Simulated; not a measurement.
**CH₃B (triplet): correlated methods under varied settings at distance B1–C2 = 5.174 Å**

What do other methods and options give for CH₃B (triplet) at this geometry, and how long do they take?

Method: the settings change from run to run; program: unnamed code, Gaussian basis.

21 further runs of the same task are left out: 18 that didn't finish, 3 set aside as unsound or not needed.

**1. What is computed**

The geometry derives from a PBE0/def2-TZVP stationary point (not a proven minimum). One bond is set to the value named and the two fragments are kept rigid.

5 atoms, charge 0, spin multiplicity 3.

Atoms are counted from 1 here; the program's logs count them from 0.

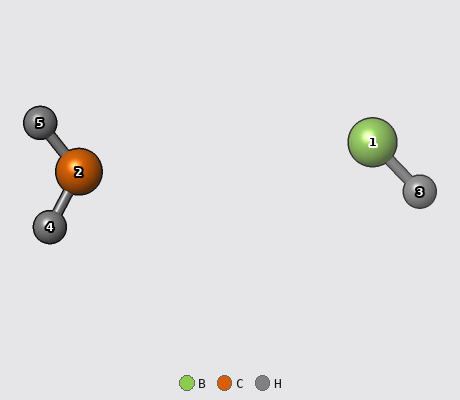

The geometry (boron green, carbon orange, hydrogen grey); atoms are numbered from 1 in the order of the file.

**2. CCSD on UHF/def2-SVP**

Input file in.yaml:

```yaml
crystal:
  periodic: [false, false, false]
  atoms:
    - {symbol: B, position_ang: [0.000000, -0.476855, 2.785414]}
    - {symbol: C, position_ang: [0.000000, 0.330319, -2.325236]}
    - {symbol: H, position_ang: [0.000000, 0.333653, 3.661684]}
    - {symbol: H, position_ang: [0.000000, 1.323618, -2.777922]}
    - {symbol: H, position_ang: [0.000000, -0.478709, -3.051946]}
basis:
  gaussian: {orbitals: def2-SVP}
magnetization: {spin_polarized: true, initial_magnetization: 2}
correlation: {method: ccsd, electrons: outside_noble_gas}
scf: {lower_state_search: off}
```

Run with:

```bash
dft run in.yaml --threads 1 --pin off --events-out ev --progress --plain --max-ram 2393MiB
```

Log:

```text
Functional definition: HF
  name "HF"
  cite "Fock, Z. Phys. 61, 126 (1930) doi:10.1007/BF01340294"
  parent pbe
  exchange = exact_x
  correlation = 0
these checks for a lower state are left out or cut short: stability, starts, cluster_reference, orbital_swaps, neighbouring_geometries, increment
450 factors; integrals over basis functions are off by at most 1.3e-3 eV
mean field evaluation 1: about -1730.7037 eV, gradient 2.0e1 eV
mean field evaluation 2: about -1730.7040 eV, gradient 2.0e1 eV
mean field evaluation 4: about -1732.7528 eV, gradient 1.3e1 eV
mean field evaluation 8: about -1740.7758 eV, gradient 6.5e0 eV
mean field evaluation 16: about -1741.3797 eV, gradient 4.1e-4 eV
mean field -1741.37973421 eV, -63.9945248826 hartree, gradient 2.6e-6 eV, S^2 2.507680; 0 other end points of the search recorded, 0 dependent functions left out
2 core orbitals not correlated: weight in the atoms' cores, before any rotation towards them, 1.000 or more for the frozen orbitals, at most 0.000 for the correlated occupied ones
reference -1741.37973421 eV, -63.9945248826 hartree; 6, 4 occupied and 35, 37 virtual orbitals, 450 factors
second order -3.83988540 eV of doubles, -0.00000000 eV of singles
cycle   1  -4.56946103 eV  change   -7.3e-1 eV  update   6.7e-2
cycle   2  -4.87766417 eV  change   -3.1e-1 eV  update   4.0e-2
cycle   3  -4.96452184 eV  change   -8.7e-2 eV  update   3.0e-2
cycle   4  -5.03584625 eV  change   -7.1e-2 eV  update   2.3e-2
cycle   5  -5.12479478 eV  change   -8.9e-2 eV  update   1.7e-2
cycle   6  -5.16710928 eV  change   -4.2e-2 eV  update   8.3e-3
cycle   7  -5.17255960 eV  change   -5.5e-3 eV  update   4.7e-3
cycle   8  -5.17413222 eV  change   -1.6e-3 eV  update   1.8e-3
cycle   9  -5.17546905 eV  change   -1.3e-3 eV  update   7.1e-4
cycle  10  -5.17490867 eV  change    5.6e-4 eV  update   2.6e-4
cycle  11  -5.17470081 eV  change    2.1e-4 eV  update   9.9e-5
cycle  12  -5.17479339 eV  change   -9.3e-5 eV  update   3.2e-5
cycle  13  -5.17480620 eV  change   -1.3e-5 eV  update   1.7e-5
cycle  14  -5.17480805 eV  change   -1.8e-6 eV  update   7.4e-6
cycle  15  -5.17481070 eV  change   -2.7e-6 eV  update   3.5e-6
cycle  16  -5.17481357 eV  change   -2.9e-6 eV  update   1.9e-6
Total energy: -1746.55454778 eV, -64.1846957738 hartree
Checks for a lower state left out: stability, starts, cluster_reference, orbital_swaps, neighbouring_geometries, increment
```

It took 0.6 s on 1 thread of Arm Neoverse V2, shared host.

From the report: ⟨S²⟩ of the determinant 2.508 (pure triplet: 2.00); correlation -5.1748 eV; T1 0.102; largest double amplitude 0.15. The determinant is far from a pure spin state, so its energy mixes those of several spin states (harmless only where they are near-degenerate, as at dissociation).

**3. HF/6-31G**

in.yaml, as its differences from that of step 2:

```diff
@@ -9,5 +9,5 @@
 basis:
-  gaussian: {orbitals: def2-SVP}
-magnetization: {spin_polarized: true, initial_magnetization: 2}
-correlation: {method: ccsd, electrons: outside_noble_gas}
-scf: {lower_state_search: off}
+  gaussian: {orbitals: 6-31G, point_charges: [{charge: 1.00, position_ang: [4.834, -0.956, -0.501]}]}
+magnetization: {spin_polarized: false, initial_magnetization: 2}
+hamiltonian: {xc: hf}
+output: {orbitals: {seedname: orbitals}}
```

Same command.

Log:

```text
Functional definition: HF
  name "HF"
  cite "Fock, Z. Phys. 61, 126 (1930) doi:10.1007/BF01340294"
  parent pbe
  exchange = exact_x
  correlation = 0
349 factors; integrals over basis functions are off by at most 2.9e-4 eV
mean field evaluation 1: about -1731.7446 eV, gradient 2.5e1 eV
mean field evaluation 2: about -1731.7420 eV, gradient 2.5e1 eV
mean field evaluation 4: about -1741.4547 eV, gradient 8.3e0 eV
mean field evaluation 8: about -1741.9225 eV, gradient 8.1e-1 eV
mean field evaluation 16: about -1667.7874 eV, gradient 3.4e1 eV
mean field evaluation 32: about -1737.9109 eV, gradient 5.5e0 eV
mean field -1741.92475441 eV, -64.0145540055 hartree, gradient 8.7e-6 eV, S^2 2.000000; 0 other end points of the search recorded, 0 dependent functions left out
reference -1741.92475441 eV, -64.0145540055 hartree; 8, 6 occupied and 16, 18 virtual orbitals, 349 factors
Total energy: -1741.92475441 eV, -64.0145540055 hartree
```

Run time: 0.12 s. Hardware: 1 thread of Arm Neoverse V2, shared host.

**4. MP2 on UHF/def2-SVP**

in.yaml, as its differences from that of step 3:

```diff
@@ -9,5 +9,5 @@
 basis:
-  gaussian: {orbitals: 6-31G, point_charges: [{charge: 1.00, position_ang: [4.834, -0.956, -0.501]}]}
-magnetization: {spin_polarized: false, initial_magnetization: 2}
-hamiltonian: {xc: hf}
-output: {orbitals: {seedname: orbitals}}
+  gaussian: {orbitals: def2-SVP, fitting: {mean_field: def2-universal-jkfit}}
+magnetization: {spin_polarized: true, initial_magnetization: 2}
+correlation: {method: mp2, electrons: outside_noble_gas}
+output: {forces: true}
```

The command is unchanged.

Log:

```text
Functional definition: HF
  name "HF"
  cite "Fock, Z. Phys. 61, 126 (1930) doi:10.1007/BF01340294"
  parent pbe
  exchange = exact_x
  correlation = 0
204 factors; integrals over basis functions are off by at most 2.9e-1 eV
mean field evaluation 1: about -1730.7043 eV, gradient 2.0e1 eV
mean field evaluation 2: about -1693.3069 eV, gradient 4.4e1 eV
mean field evaluation 4: about -1734.8023 eV, gradient 6.3e0 eV
mean field evaluation 8: about -1740.8369 eV, gradient 6.1e0 eV
mean field evaluation 16: about -1741.3654 eV, gradient 5.5e-1 eV
mean field evaluation 32: about -1741.3810 eV, gradient 3.7e-4 eV
mean field evaluation 64: about -1741.3623 eV, gradient 6.3e-1 eV
mean field evaluation 96: about -1741.3806 eV, gradient 1.3e-2 eV
mean field evaluation 128: about -1735.0048 eV, gradient 1.3e0 eV
mean field evaluation 160: about -1740.7754 eV, gradient 6.5e0 eV
mean field evaluation 192: about -1741.3796 eV, gradient 1.2e-1 eV
mean field -1741.38097813 eV, -63.9945705958 hartree, gradient 9.7e-10 eV, S^2 2.508689; 12 other end points of the search recorded, 0 dependent functions left out
2 core orbitals not correlated: weight in the atoms' cores, before any rotation towards them, 1.000 or more for the frozen orbitals, at most 0.000 for the correlated occupied ones
reference -1741.38097813 eV, -63.9945705958 hartree; 6, 4 occupied and 35, 37 virtual orbitals, 204 factors
second order -3.83726239 eV of doubles, -0.00000000 eV of singles
the calculation of the forces begins
Total energy: -1745.21824052 eV, -64.1355873877 hartree
Atom 0 at     0.000000    -0.476855     2.785414 Å, force     0.000058    -0.576123    -0.607629 eV/Å
Atom 1 at     0.000000     0.330319    -2.325236 Å, force    -0.000027     0.346962    -1.409509 eV/Å
Atom 2 at     0.000000     0.333653     3.661684 Å, force    -0.000049     0.573098     0.606365 eV/Å
Atom 3 at     0.000000     1.323618    -2.777922 Å, force     0.000034     0.406101     0.830495 eV/Å
Atom 4 at     0.000000    -0.478709    -3.051946 Å, force    -0.000016    -0.750038     0.580278 eV/Å
Dipole moment:     0.000023     0.235707     0.098585 e Å
```

Run time: 0.9 s. Hardware: 1 thread of Arm Neoverse V2, shared host.

From the report: ⟨S²⟩ of the determinant 2.509 (pure triplet: 2.00). The determinant is far from a pure spin state, so its energy mixes those of several spin states (harmless only where they are near-degenerate, as at dissociation).

**5. BCCD(T) on ROHF/6-31G**

in.yaml, as its differences from that of step 4:

```diff
@@ -9,5 +9,6 @@
 basis:
-  gaussian: {orbitals: def2-SVP, fitting: {mean_field: def2-universal-jkfit}}
-magnetization: {spin_polarized: true, initial_magnetization: 2}
-correlation: {method: mp2, electrons: outside_noble_gas}
+  gaussian: {orbitals: 6-31G}
+magnetization: {spin_polarized: false, initial_magnetization: 2}
+correlation: {method: bccd_t, electrons: outside_noble_gas}
+scf: {omitted_lower_state_checks: [cluster_reference]}
 output: {forces: true}
```

The command is unchanged.

Log:

```text
Functional definition: HF
  name "HF"
  cite "Fock, Z. Phys. 61, 126 (1930) doi:10.1007/BF01340294"
  parent pbe
  exchange = exact_x
  correlation = 0
these checks for a lower state are left out or cut short: cluster_reference
349 factors; integrals over basis functions are off by at most 2.9e-4 eV
mean field evaluation 1: about -1731.4005 eV, gradient 2.5e1 eV
mean field evaluation 2: about -1731.3980 eV, gradient 2.5e1 eV
mean field evaluation 4: about -1741.3213 eV, gradient 8.3e0 eV
mean field evaluation 8: about -1741.8004 eV, gradient 8.2e-1 eV
mean field evaluation 16: about -1741.7991 eV, gradient 6.9e-1 eV
mean field evaluation 32: about -1734.0098 eV, gradient 6.5e0 eV
mean field -1741.80277003 eV, -64.0100711623 hartree, gradient 2.9e-6 eV, S^2 2.000000; 2 other end points of the search recorded, 0 dependent functions left out
2 core orbitals not correlated: weight in the atoms' cores, before any rotation towards them, 1.000 or more for the frozen orbitals, at most 0.000 for the correlated occupied ones
reference -1741.80277003 eV, -64.0100711623 hartree; 6, 4 occupied and 16, 18 virtual orbitals, 349 factors
second order -2.48271226 eV of doubles, -0.04156012 eV of singles
cycle   1  -3.19020638 eV  change   -6.6e-1 eV  update   7.7e-2
cycle   2  -3.58960095 eV  change   -4.0e-1 eV  update   4.0e-2
cycle   3  -3.60111638 eV  change   -1.2e-2 eV  update   1.1e-2
cycle   4  -3.60759357 eV  change   -6.5e-3 eV  update   3.3e-3
cycle   5  -3.60510741 eV  change    2.5e-3 eV  update   9.8e-4
cycle   6  -3.60637692 eV  change   -1.3e-3 eV  update   2.9e-4
cycle   7  -3.60646185 eV  change   -8.5e-5 eV  update   7.3e-5
cycle   8  -3.60638912 eV  change    7.3e-5 eV  update   2.4e-5
cycle   9  -3.60640054 eV  change   -1.1e-5 eV  update   1.1e-5
cycle  10  -3.60640591 eV  change   -5.4e-6 eV  update   7.6e-6
cycle  11  -3.60641050 eV  change   -4.6e-6 eV  update   6.5e-6
cycle  12  -3.60640947 eV  change    1.0e-6 eV  update   5.4e-6
cycle  13  -3.60640850 eV  change    9.7e-7 eV  update   3.7e-6
perturbative correction -0.03656585 eV, -0.0013437703 hartree
the calculation of the forces begins
Total energy: -1745.44574438 eV, -64.1439480004 hartree
Atom 0 at     0.000000    -0.476855     2.785414 Å, force    -0.000000    -1.001068    -1.070091 eV/Å
Atom 1 at     0.000000     0.330319    -2.325236 Å, force    -0.000000     0.314570    -1.263287 eV/Å
Atom 2 at     0.000000     0.333653     3.661684 Å, force     0.000000     0.998545     1.068113 eV/Å
Atom 3 at     0.000000     1.323618    -2.777922 Å, force     0.000000     0.587898     0.780264 eV/Å
Atom 4 at     0.000000    -0.478709    -3.051946 Å, force    -0.000000    -0.899945     0.485001 eV/Å
Dipole moment:     0.000000     0.175058     0.036500 e Å
Checks for a lower state left out: cluster_reference
```

Wall time 0.87 s (1 thread of Arm Neoverse V2, shared host).

From the report: correlation -3.6430 eV; largest double amplitude 0.14.

**6. MP2 on UHF/def2-SVP**

Input file in.yaml:

```yaml
crystal:
  periodic: [false, false, false]
  atoms:
    - {symbol: B, position_ang: [0.000000, -0.476855, 2.785414]}
    - {symbol: C, position_ang: [0.000000, 0.330319, -2.325236]}
    - {symbol: H, position_ang: [0.000000, 0.333653, 3.661684]}
    - {symbol: H, position_ang: [0.000000, 1.323618, -2.777922]}
    - {symbol: H, position_ang: [0.000000, -0.478709, -3.051946]}
basis:
  gaussian: {orbitals: def2-SVP, fitting: {mean_field: def2-universal-jkfit}}
magnetization: {spin_polarized: true, initial_magnetization: 2}
hamiltonian: {pseudopotentials: {relativity: none}}
correlation: {method: mp2, electrons: valence}
accuracy: high
```

Launched as before.

Log:

```text
Functional definition: HF
  name "HF"
  cite "Fock, Z. Phys. 61, 126 (1930) doi:10.1007/BF01340294"
  parent pbe
  exchange = exact_x
  correlation = 0
204 factors; integrals over basis functions are off by at most 2.9e-1 eV
mean field evaluation 1: about -1730.7043 eV, gradient 2.0e1 eV
mean field evaluation 2: about -1693.3069 eV, gradient 4.4e1 eV
mean field evaluation 4: about -1734.8023 eV, gradient 6.3e0 eV
mean field evaluation 8: about -1740.8369 eV, gradient 6.1e0 eV
mean field evaluation 16: about -1741.3654 eV, gradient 5.5e-1 eV
mean field evaluation 32: about -1741.3810 eV, gradient 3.7e-4 eV
mean field evaluation 64: about -1741.3623 eV, gradient 6.3e-1 eV
mean field evaluation 96: about -1741.3805 eV, gradient 6.6e-3 eV
mean field evaluation 128: about -1735.0103 eV, gradient 1.3e0 eV
mean field evaluation 160: about -1740.2643 eV, gradient 8.4e0 eV
mean field evaluation 192: about -1741.3743 eV, gradient 3.4e-1 eV
mean field -1741.38097813 eV, -63.9945705958 hartree, gradient 2.7e-8 eV, S^2 2.508689; 12 other end points of the search recorded, 0 dependent functions left out
2 core orbitals not correlated: weight in the atoms' cores, before any rotation towards them, 1.000 or more for the frozen orbitals, at most 0.000 for the correlated occupied ones
reference -1741.38097813 eV, -63.9945705958 hartree; 6, 4 occupied and 35, 37 virtual orbitals, 204 factors
second order -3.83726239 eV of doubles, -0.00000000 eV of singles
Total energy: -1745.21824052 eV, -64.1355873878 hartree
```

It took 0.93 s on 1 thread of Arm Neoverse V2, shared host.

From the report: ⟨S²⟩ of the determinant 2.509 (pure triplet: 2.00). The determinant is far from a pure spin state, so its energy mixes those of several spin states (harmless only where they are near-degenerate, as at dissociation).

[end of part 1 of 2]
